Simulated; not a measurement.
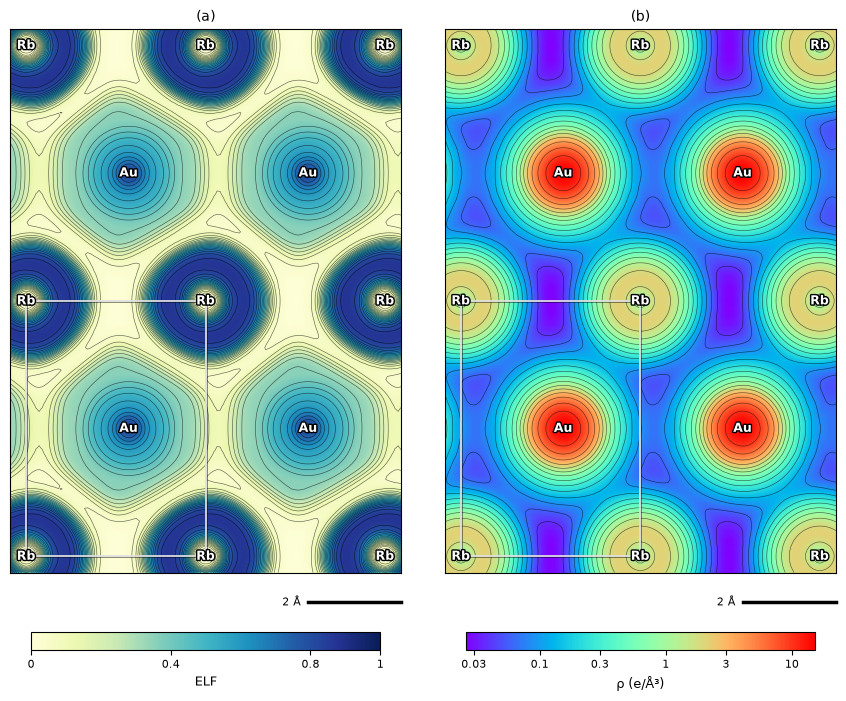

The picture shows: RbAu. (a) electron localisation function; (b) valence electron density on the (11̄0) plane of the conventional cell.

Space group Pmm2; changed on purpose from its base cell (mode 4 frozen in at -0.193 Å, equal normal strain along x and y -0.0133); not relaxed (largest force 0.5 eV/Å).

Theory: DFT LDA, scalar-relativistic, plane waves, PAW.

Core electrons are frozen (PAW), and the valence fields are smoothed inside the atomic spheres.

What do the fields say about this system?

Answer. The section cuts through Rb and Au sites. Rb–Au (3.20 Å): ρ at the midpoint is about 0.13 e/Å³; the ELF is about 0.10 at the midpoint (no localised pair shows between them). Rb–Au (3.51 Å): ρ is about 0.08 e/Å³ halfway; the ELF is about 0.10 at the midpoint (no shared electron pair shows on this line). Between the atoms the lowest density in this plane is 0.03 e/Å³. The features right at Rb and Au lie inside the PAW spheres, where the map follows smoothed inner orbitals and isn't to be read closely.

Does the calculation make it a metal, or give it a gap?

Answer. It is gapless in this calculation (a metal or semimetal).

Run time: the LDA single point behind this (2 atoms in its input) needed 73 s on one thread of Arm Neoverse N1, with a peak memory of 0.57 GiB. Command: `dft run input.yaml --threads 1 --pin off --max-ram 2048MiB --backend cpu --events-out ev --progress --plain --runs-dir out`. The host was shared with other jobs. The program was a development build.
